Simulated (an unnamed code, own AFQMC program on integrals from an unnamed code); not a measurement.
# AlN (triplet): quantum Monte Carlo beside coupled cluster at distance Al1–N2 = 3.331 Å, 6-31G, part 2 of 3

unnamed code, Gaussian basis, and an in-house AFQMC program on its integrals; all values are calculated; 6-31G, frozen cores. Earlier steps stand in the parts before.

### 14 Phaseless AFQMC, CISD trial on UHF

It reads the integrals that the CCSD(T) run on this determinant wrote.

The run is started by

```console
afqmc ham --method phaseless --trial cisd --walkers 4000 --populations 20 --least-time 60 --time-step 0.005 --steps-per-block 50 --equilibration-blocks 40 --max-blocks 4000 --target-error 0.00034 --factor-cut 1e-05 --start spin_pure --seed 2447 --release-times 0.24,0.51,0.99,1.62,2.4 --release-step 0.03 --release-every 3 --taylor-order 6
```

The log of the run:

```text
orbitals 16  electrons 5 3  factors 78 of 270
reference energy -296.23687611 Eh
CCSD correlation -0.07011524 Eh in 20 cycles, weight of the determinant in the CISD state 0.8570
energy of the start -296.295639 Eh
 block  time / (1/Eh)  mean weight  energy / Eh
     1     0.250  1.0001  -296.299524
     2     0.500  0.9999  -296.302211
     3     0.750  0.9999  -296.304113
     4     1.000  1.0001  -296.304952
     5     1.250  1.0000  -296.306025
     6     1.500  1.0000  -296.306793
     7     1.750  0.9999  -296.307086
     8     2.000  0.9997  -296.307488
     9     2.250  0.9999  -296.307997
    10     2.500  0.9998  -296.308187
    11     2.750  1.0002  -296.308476
    13     3.250  1.0000  -296.309485
    15     3.750  0.9999  -296.309743
    17     4.250  0.9996  -296.310071
    19     4.750  0.9999  -296.309893
    21     5.250  1.0002  -296.309884
    23     5.750  1.0000  -296.309330
    25     6.250  0.9998  -296.309372
    27     6.750  0.9999  -296.309273
    29     7.250  1.0001  -296.309438
    31     7.750  1.0000  -296.309620
    33     8.250  0.9999  -296.309793
    35     8.750  1.0001  -296.309490
    37     9.250  0.9997  -296.309664
    39     9.750  1.0001  -296.309212
    41    10.250  1.0000  -296.309339
    43    10.750  1.0001  -296.309642
    45    11.250  1.0001  -296.309578
    47    11.750  0.9999  -296.309723
    49    12.250  0.9999  -296.309592
    51    12.750  0.9999  -296.309288
    53    13.250  0.9999  -296.309410
    55    13.750  0.9999  -296.309099
    57    14.250  1.0000  -296.309619
    59    14.750  1.0001  -296.308911
    61    15.250  1.0002  -296.309595
    63    15.750  0.9999  -296.309494
    65    16.250  0.9999  -296.308890
    67    16.750  0.9996  -296.309140
    69    17.250  1.0002  -296.309036
    71    17.750  0.9999  -296.309082
    73    18.250  0.9997  -296.308976
    75    18.750  1.0002  -296.309293
    77    19.250  1.0004  -296.309139
    79    19.750  1.0001  -296.308857
    81    20.250  0.9999  -296.308500
    83    20.750  1.0000  -296.308786
    85    21.250  1.0000  -296.309058
    87    21.750  0.9998  -296.309782
    89    22.250  1.0002  -296.309112
error from the spread of 20 populations
released: time / (1/Eh)  energy / Eh  error  mean overlap
  0.24  -296.309405  0.000059  0.9999
  0.51  -296.308860  0.000737  0.9975
  0.99  -296.309660  0.000083  0.9997
  1.62  -296.309661  0.000116  1.0036
  2.40  -296.309797  0.000102  1.0071
energy -296.309235 +/- 0.000076 Eh
```

Energy -8062.9850 ± 0.0021 eV. Caveats: constraint bias not in the error.

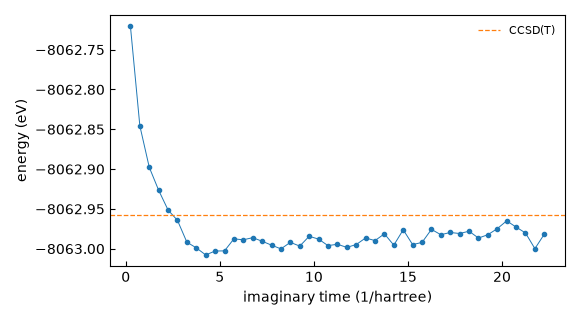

Block energies along the walk.

### 15 Phaseless AFQMC, single-determinant trial on UHF

It reads the integrals that the CCSD(T) run on this determinant wrote.

The run is started by

```console
afqmc ham --method phaseless --trial hf --walkers 4000 --populations 20 --least-time 40 --time-step 0.005 --steps-per-block 20 --equilibration-blocks 160 --max-blocks 4000 --target-error 0.0017000000000000001 --factor-cut 1e-05 --start spin_pure --seed 9726 --taylor-order 6
```

The log of the run:

```text
orbitals 16  electrons 5 3  factors 78 of 270
reference energy -296.23687611 Eh
CCSD correlation -0.07011524 Eh in 20 cycles, weight of the determinant in the CISD state 0.8570
energy of the start -296.243006 Eh
 block  time / (1/Eh)  mean weight  energy / Eh
     1     0.100  1.0003  -296.254464
     2     0.200  1.0003  -296.264622
     3     0.300  1.0003  -296.272208
     4     0.400  1.0003  -296.278284
     5     0.500  1.0005  -296.284660
     6     0.600  1.0004  -296.288513
     7     0.700  1.0002  -296.291113
     8     0.800  1.0001  -296.291995
     9     0.900  1.0001  -296.294882
    10     1.000  1.0002  -296.296406
    13     1.300  1.0002  -296.303083
    19     1.900  1.0000  -296.308973
    25     2.500  0.9998  -296.309366
    31     3.100  1.0001  -296.309895
    37     3.700  1.0000  -296.312485
    43     4.300  0.9999  -296.313032
    49     4.900  0.9999  -296.315122
    55     5.500  1.0001  -296.312216
    61     6.100  1.0000  -296.311950
    67     6.700  0.9998  -296.311312
    73     7.300  0.9999  -296.313479
    79     7.900  0.9999  -296.312083
    85     8.500  0.9997  -296.312824
    91     9.100  1.0000  -296.311451
    97     9.700  1.0000  -296.311590
   103    10.300  1.0003  -296.311795
   109    10.900  0.9997  -296.311697
   115    11.500  1.0000  -296.313815
   121    12.100  1.0000  -296.314812
   127    12.700  0.9999  -296.314734
   133    13.300  1.0001  -296.312640
   139    13.900  0.9998  -296.313210
   145    14.500  1.0000  -296.312888
   151    15.100  0.9996  -296.312657
   157    15.700  1.0002  -296.316073
   163    16.300  1.0000  -296.313904
   169    16.900  1.0002  -296.313828
   175    17.500  1.0002  -296.314054
   181    18.100  1.0002  -296.314251
   187    18.700  0.9997  -296.312774
   193    19.300  1.0000  -296.311754
   199    19.900  1.0002  -296.310618
   205    20.500  1.0001  -296.310474
   211    21.100  0.9999  -296.314524
   217    21.700  1.0000  -296.315551
   223    22.300  1.0002  -296.314686
   229    22.900  1.0002  -296.314220
   235    23.500  1.0000  -296.316404
error from the spread of 20 populations
energy -296.313486 +/- 0.000791 Eh
```

Energy -8063.1007 ± 0.0215 eV. Caveats: constraint bias not in the error.

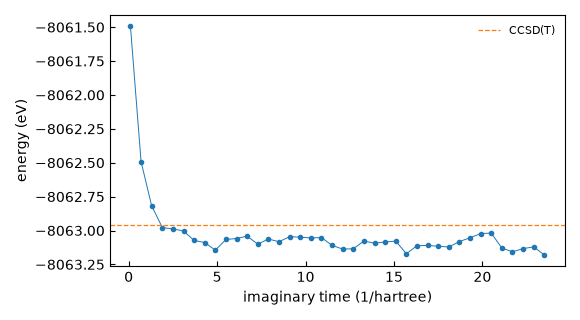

Block energies along the walk.

### 16 Free-projection AFQMC, CISD trial on UHF (settings varied)

It reads the integrals that the CCSD(T) run on this determinant wrote.

The run is started by

```console
afqmc ham --method free --trial cisd --walkers 100 --time-step 0.05 --max-blocks 30 --target-error 0.00136 --factor-cut 1e-05 --seed 3907 --times 0.0,0.2,0.4,0.8,1.2 --taylor-order 10
```

The log of the run:

```text
orbitals 16  electrons 5 3  factors 78 of 270
reference energy -296.23687611 Eh
CCSD correlation -0.07011524 Eh in 20 cycles, weight of the determinant in the CISD state 0.8570
repeat  energy at the last time / Eh  error
    10  -296.308778  0.000313
    20  -296.308694  0.000187
    30  -296.308707  0.000131
time / (1/Eh)  energy / Eh  error  mean overlap
  0.00  -296.307032  0.000100  1.1678
  0.20  -296.307679  0.000128  1.1672
  0.40  -296.308003  0.000147  1.1638
  0.80  -296.308452  0.000157  1.1543
  1.20  -296.308707  0.000131  1.1522
energy -296.308707 +/- 0.000131 Eh
```

Energy -8062.9707 ± 0.0036 eV. Caveats: remainder of the start not in the error; start is not spin pure.

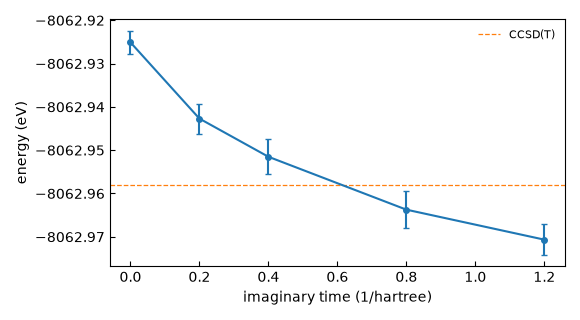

Energy against projection time, with error bars.

### 17 Phaseless AFQMC, CISD trial on UHF (settings varied)

It reads the integrals that the CCSD(T) run on this determinant wrote.

The run is started by

```console
afqmc ham --method phaseless --trial cisd --walkers 80 --populations 1 --least-time 40 --time-step 0.01 --steps-per-block 25 --equilibration-blocks 40 --max-blocks 160 --target-error 0.00136 --factor-cut 1e-05 --start spin_pure --seed 7151 --taylor-order 8
```

The log of the run:

```text
orbitals 16  electrons 5 3  factors 78 of 270
reference energy -296.23687611 Eh
CCSD correlation -0.07011524 Eh in 20 cycles, weight of the determinant in the CISD state 0.8570
energy of the start -296.295639 Eh
 block  time / (1/Eh)  mean weight  energy / Eh
     1     0.250  0.9994  -296.299995
     2     0.500  1.0020  -296.301824
     3     0.750  0.9997  -296.305656
     4     1.000  1.0008  -296.306342
     5     1.250  1.0027  -296.305894
     6     1.500  1.0017  -296.306288
     7     1.750  0.9990  -296.304552
     8     2.000  0.9985  -296.305739
     9     2.250  0.9998  -296.306160
    10     2.500  1.0006  -296.308350
    11     2.750  0.9984  -296.308747
    16     4.000  0.9975  -296.309818
    21     5.250  1.0011  -296.306657
    26     6.500  0.9999  -296.309120
    31     7.750  0.9974  -296.309192
    36     9.000  0.9952  -296.306505
    41    10.250  0.9994  -296.310702
    46    11.500  0.9987  -296.311446
    51    12.750  1.0012  -296.309807
    56    14.000  1.0006  -296.307648
    61    15.250  1.0003  -296.310213
    66    16.500  0.9993  -296.312280
    71    17.750  1.0032  -296.311617
    76    19.000  1.0034  -296.309582
    81    20.250  1.0001  -296.311431
    86    21.500  0.9986  -296.308650
    91    22.750  0.9988  -296.310294
    96    24.000  1.0007  -296.310563
   101    25.250  0.9999  -296.311941
   106    26.500  1.0015  -296.310380
   111    27.750  0.9993  -296.312988
   116    29.000  0.9996  -296.309626
   121    30.250  0.9995  -296.308261
   126    31.500  1.0001  -296.309651
   131    32.750  0.9979  -296.307620
   136    34.000  1.0015  -296.308496
   141    35.250  1.0011  -296.308037
   146    36.500  1.0012  -296.309106
   151    37.750  1.0002  -296.307212
   156    39.000  1.0019  -296.306631
   161    40.250  1.0003  -296.309494
   166    41.500  0.9994  -296.311996
   171    42.750  1.0010  -296.308892
   176    44.000  0.9984  -296.307732
   181    45.250  0.9997  -296.307936
   186    46.500  1.0008  -296.312594
   191    47.750  0.9995  -296.309131
   196    49.000  1.0012  -296.303743
blocks merged  error / Eh  count
     1  0.000173  160
     2  0.000225  80
     4  0.000260  40
     8  0.000284  20
    16  0.000324  10
energy -296.309591 +/- 0.000284 Eh
```

Energy -8062.9947 ± 0.0077 eV. Caveats: constraint bias not in the error.

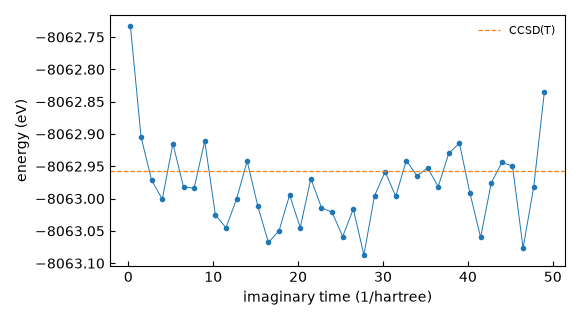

Block energies along the walk.

### 18 CCSD(T) on ROHF

Input file in.yaml:

```yaml
crystal:
  periodic: [false, false, false]
  atoms:
    - {symbol: Al, position_ang: [0.000000, 0.000000, 0.000000]}
    - {symbol: N, position_ang: [0.000000, 0.000000, 3.331000]}
basis:
  gaussian: {orbitals: 6-31G}
magnetization: {spin_polarized: false, initial_magnetization: 2}
correlation: {method: ccsd_t, electrons: outside_noble_gas, hamiltonian_folder: ham}
```

The run is started by

```console
dft run in.yaml --threads 1 --pin off --events-out ev --progress --plain --max-ram 24576MiB --backend cuda --devices 0, --max-vram 18GiB
```

The log of the run, shortened:

```text
Functional definition: HF
  name "HF"
  cite "Fock, Z. Phys. 61, 126 (1930) doi:10.1007/BF01340294"
  parent pbe
[...]
270 factors; integrals over basis functions are off by at most 2.7e-4 eV
[...]
mean field -8058.68136706 eV, -296.1510778691 hartree, gradient 1.7e-6 eV, S^2 2.000000; 21 other end points of the search recorded, 0 dependent functions left out
[...]
determinant -8058.68136706 eV, -296.1510778691 hartree, with singles and doubles -8062.88415187 eV, -296.3055273622 hartree
[...]
reference -8058.68136706 eV, -296.1510778691 hartree; 5, 3 occupied and 11, 13 virtual orbitals, 270 factors
second order -2.71549097 eV of doubles, -0.06241926 eV of singles
cycle   1  -3.15474372 eV  change   -5.3e-1 eV  update   1.5e-1
[...]
cycle  20  -4.18214827 eV  change    3.3e-6 eV  update   6.3e-6
perturbative correction -0.10480731 eV, -0.0038515975 hartree
WARN: these amplitudes may be one of several solutions (largest doubles amplitude 0.29, level shift 1.02 eV)
Total energy: -8062.96832264 eV, -296.3086205807 hartree
```

It took 26 s on 1 × NVIDIA H100 80GB HBM3 with 1 thread of AMD EPYC 7R13 (Zen 3), shared host; peak host memory 1.5 GiB.

From the report: correlation -4.2870 eV; T1 0.158; largest double amplitude 0.29. The report flags that the cluster equations may have other roots.

This run also writes the integrals to the folder ham.

### 19 Full CI

Input file in.yaml:

```yaml
hamiltonian:
  integrals:
    folder: ../ham
correlation: {method: fci}
```

Same command.

The log of the run:

```text
Functional definition: HF
  name "HF"
  cite "Fock, Z. Phys. 61, 126 (1930) doi:10.1007/BF01340294"
  parent pbe
  exchange = exact_x
  correlation = 0
reference -8058.68136706 eV, -296.1510778691 hartree; 5, 3 occupied and 11, 13 virtual orbitals, 270 factors
state -8062.99859232 eV, -296.3097329711 hartree
Total energy: -8062.99859232 eV, -296.3097329711 hartree
```

Run time: 24 s. Hardware: 1 × NVIDIA H100 80GB HBM3 with 1 thread of AMD EPYC 7R13 (Zen 3), shared host; peak host memory 1.5 GiB.

From the report: 612,960 determinants.

### 20 CCSDT(Q) on ROHF

Input file in.yaml:

```yaml
crystal:
  periodic: [false, false, false]
  atoms:
    - {symbol: Al, position_ang: [0.000000, 0.000000, 0.000000]}
    - {symbol: N, position_ang: [0.000000, 0.000000, 3.331000]}
basis:
  gaussian: {orbitals: 6-31G}
magnetization: {spin_polarized: false, initial_magnetization: 2}
correlation: {method: ccsdt_q, electrons: outside_noble_gas}
```

Same command.

The log of the run, shortened:

```text
Functional definition: HF
  name "HF"
  cite "Fock, Z. Phys. 61, 126 (1930) doi:10.1007/BF01340294"
  parent pbe
[...]
446 factors; integrals over basis functions are off by at most 3.3e-8 eV
[...]
mean field -8058.68138839 eV, -296.1510786529 hartree, gradient 1.7e-6 eV, S^2 2.000000; 21 other end points of the search recorded, 0 dependent functions left out
[...]
determinant -8058.68138839 eV, -296.1510786529 hartree, with singles and doubles -8062.88418073 eV, -296.3055284227 hartree
[...]
reference -8058.68138839 eV, -296.1510786529 hartree; 5, 3 occupied and 11, 13 virtual orbitals, 446 factors
second order -2.71552848 eV of doubles, -0.06241644 eV of singles
cycle   1  -3.15475153 eV  change   -5.3e-1 eV  update   1.5e-1
[...]
cycle  39  -4.30677081 eV  change    1.6e-7 eV  update   4.2e-7
perturbative correction -0.01070359 eV, -0.0003933497 hartree
WARN: these amplitudes may be one of several solutions (largest doubles amplitude 0.39, level shift 1.02 eV)
Total energy: -8062.99886279 eV, -296.3097429107 hartree
```

Wall time 26 s (1 × NVIDIA H100 80GB HBM3 with 1 thread of AMD EPYC 7R13 (Zen 3), shared host); peak host memory 1.5 GiB.

From the report: correlation -4.3175 eV; T1 0.126; largest double amplitude 0.39. The report flags that the cluster equations may have other roots.

### 21 CCSDTQ on ROHF

in.yaml: that of step 20 with these lines changed.

```diff
@@ -8,2 +8,2 @@
 magnetization: {spin_polarized: false, initial_magnetization: 2}
-correlation: {method: ccsdt_q, electrons: outside_noble_gas}
+correlation: {method: ccsdtq, electrons: outside_noble_gas}
```

Launched as before.

The log of the run, shortened:

```text
Functional definition: HF
  name "HF"
  cite "Fock, Z. Phys. 61, 126 (1930) doi:10.1007/BF01340294"
  parent pbe
[...]
446 factors; integrals over basis functions are off by at most 3.3e-8 eV
[...]
mean field -8058.68138839 eV, -296.1510786529 hartree, gradient 1.7e-6 eV, S^2 2.000000; 21 other end points of the search recorded, 0 dependent functions left out
[...]
determinant -8058.68138839 eV, -296.1510786529 hartree, with singles and doubles -8062.88418073 eV, -296.3055284227 hartree
[...]
reference -8058.68138839 eV, -296.1510786529 hartree; 5, 3 occupied and 11, 13 virtual orbitals, 446 factors
second order -2.71552848 eV of doubles, -0.06241644 eV of singles
cycle   1  -3.15475223 eV  change   -5.3e-1 eV  update   1.5e-1
[...]
cycle  14  -4.31688961 eV  change   -3.7e-8 eV  update   2.6e-7
WARN: these amplitudes may be one of several solutions (largest doubles amplitude 0.39, level shift 1.02 eV)
Total energy: -8062.99827800 eV, -296.3097214199 hartree
```

Run time: 49 s. Hardware: 1 × NVIDIA H100 80GB HBM3 with 1 thread of AMD EPYC 7R13 (Zen 3), shared host; peak host memory 1.5 GiB.

From the report: correlation -4.3169 eV; T1 0.125; largest double amplitude 0.39. The report flags that the cluster equations may have other roots.

### 22 Phaseless AFQMC, CISD trial on ROHF

It reads the integrals that the CCSD(T) run on this determinant wrote.

The run is started by

```console
afqmc ham --method phaseless --trial cisd --walkers 4000 --populations 20 --least-time 60 --time-step 0.005 --steps-per-block 50 --equilibration-blocks 40 --max-blocks 4000 --target-error 0.00034 --factor-cut 1e-05 --start spin_pure --seed 2447 --release-times 0.24,0.51,0.99,1.62,2.4 --release-step 0.03 --release-every 3 --taylor-order 6
```

The log of the run:

```text
orbitals 16  electrons 5 3  factors 78 of 270
reference energy -296.15107787 Eh
CCSD correlation -0.15369112 Eh in 20 cycles, weight of the determinant in the CISD state 0.5859
energy of the start -296.304771 Eh
 block  time / (1/Eh)  mean weight  energy / Eh
     1     0.250  0.9999  -296.302953
     2     0.500  0.9999  -296.302748
     3     0.750  0.9999  -296.303229
     4     1.000  1.0000  -296.303601
     5     1.250  0.9999  -296.303851
     6     1.500  1.0001  -296.303846
     7     1.750  0.9999  -296.304438
     8     2.000  0.9999  -296.304357
     9     2.250  0.9999  -296.304762
    10     2.500  0.9999  -296.304551
    11     2.750  1.0000  -296.305314
    13     3.250  1.0001  -296.304781
    15     3.750  0.9999  -296.305666
    17     4.250  0.9999  -296.307003
    19     4.750  1.0001  -296.307166
    21     5.250  1.0001  -296.306446
    23     5.750  1.0000  -296.306919
    25     6.250  1.0001  -296.306159
    27     6.750  0.9999  -296.306229
    29     7.250  1.0000  -296.307579
    31     7.750  1.0000  -296.306754
    33     8.250  1.0000  -296.307398
    35     8.750  1.0001  -296.306719
    37     9.250  1.0000  -296.306733
    39     9.750  0.9998  -296.306565
    41    10.250  1.0002  -296.307965
    43    10.750  1.0000  -296.307240
    45    11.250  1.0000  -296.305582
    47    11.750  0.9999  -296.305563
    49    12.250  1.0002  -296.307112
    51    12.750  0.9997  -296.307017
    53    13.250  1.0000  -296.306811
    55    13.750  0.9999  -296.306703
    57    14.250  1.0002  -296.307428
    59    14.750  1.0001  -296.307919
    61    15.250  1.0002  -296.307896
    63    15.750  0.9998  -296.306791
    65    16.250  0.9999  -296.307063
    67    16.750  1.0002  -296.306754
    69    17.250  0.9996  -296.307165
    71    17.750  1.0001  -296.306541
    73    18.250  1.0001  -296.306559
    75    18.750  1.0002  -296.306318
    77    19.250  1.0003  -296.305691
    79    19.750  0.9998  -296.305757
    81    20.250  0.9996  -296.307913
    83    20.750  1.0000  -296.306264
    85    21.250  1.0003  -296.307094
    87    21.750  1.0001  -296.307037
    89    22.250  1.0000  -296.305829
error from the spread of 20 populations
released: time / (1/Eh)  energy / Eh  error  mean overlap
  0.24  -296.306893  0.000093  0.9986
  0.51  -296.307213  0.000131  0.9975
  0.99  -296.307484  0.000131  0.9993
  1.62  -296.307833  0.000131  0.9996
  2.40  -296.308066  0.000222  1.0030
energy -296.306751 +/- 0.000110 Eh
```

Energy -8062.9175 ± 0.0030 eV. Caveats: constraint bias not in the error; other roots.

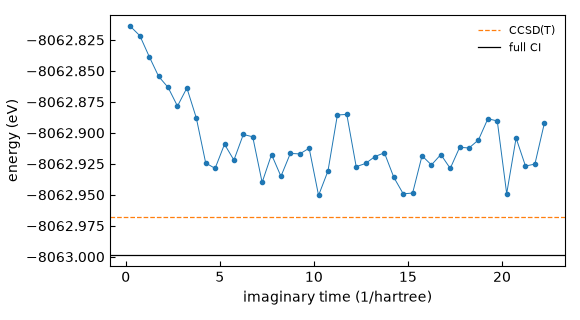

Block energies along the walk.

### 23 Phaseless AFQMC, single-determinant trial on ROHF

It reads the integrals that the CCSD(T) run on this determinant wrote.

The run is started by

```console
afqmc ham --method phaseless --trial hf --walkers 4000 --populations 20 --least-time 40 --time-step 0.005 --steps-per-block 20 --equilibration-blocks 160 --max-blocks 4000 --target-error 0.0017000000000000001 --factor-cut 1e-05 --start spin_pure --seed 9726 --taylor-order 6
```

The log of the run:

```text
orbitals 16  electrons 5 3  factors 78 of 270
reference energy -296.15107787 Eh
CCSD correlation -0.15369112 Eh in 20 cycles, weight of the determinant in the CISD state 0.5859
energy of the start -296.151085 Eh
 block  time / (1/Eh)  mean weight  energy / Eh
     1     0.100  1.0003  -296.167719
     2     0.200  1.0006  -296.181455
     3     0.300  1.0006  -296.192647
     4     0.400  1.0005  -296.202424
     5     0.500  1.0005  -296.208577
     6     0.600  1.0005  -296.213714
     7     0.700  1.0002  -296.218301
     8     0.800  1.0004  -296.224442
     9     0.900  1.0001  -296.228762
    10     1.000  1.0003  -296.230222
    13     1.300  1.0002  -296.242983
    19     1.900  1.0002  -296.256595
    25     2.500  0.9999  -296.264251
    31     3.100  0.9999  -296.269427
    37     3.700  1.0000  -296.275749
    43     4.300  1.0000  -296.284670
    49     4.900  1.0001  -296.282859
    55     5.500  1.0001  -296.279146
    61     6.100  1.0000  -296.289031
    67     6.700  1.0000  -296.287171
    73     7.300  0.9998  -296.288862
    79     7.900  0.9997  -296.289534
    85     8.500  0.9999  -296.285111
    91     9.100  1.0000  -296.293038
    97     9.700  1.0001  -296.290032
   103    10.300  1.0004  -296.291773
   109    10.900  1.0000  -296.285608
   115    11.500  0.9998  -296.285625
   121    12.100  1.0002  -296.287657
   127    12.700  0.9999  -296.286978
   133    13.300  1.0001  -296.289506
   139    13.900  1.0000  -296.292256
   145    14.500  0.9999  -296.292363
   151    15.100  0.9997  -296.286993
   157    15.700  1.0001  -296.292031
   163    16.300  0.9997  -296.287744
   169    16.900  1.0001  -296.292193
   175    17.500  1.0002  -296.286539
   181    18.100  1.0001  -296.291811
   187    18.700  0.9998  -296.292725
   193    19.300  1.0000  -296.286735
   199    19.900  1.0000  -296.282214
   205    20.500  1.0002  -296.281198
   211    21.100  0.9998  -296.282016
   217    21.700  0.9993  -296.293467
   223    22.300  1.0000  -296.286621
   229    22.900  0.9999  -296.283706
   235    23.500  0.9998  -296.282554
error from the spread of 20 populations
energy -296.286755 +/- 0.001573 Eh
```

Energy -8062.3733 ± 0.0428 eV. Caveats: constraint bias not in the error; other roots.

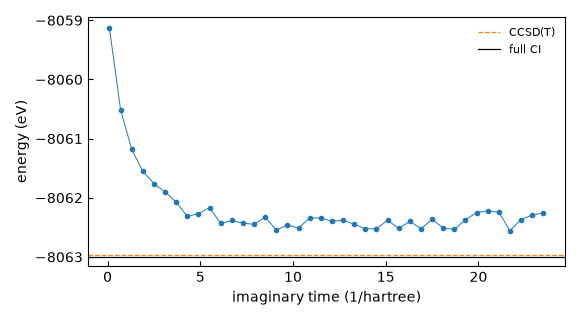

Block energies along the walk.

(Continued in part 3 of 3.)
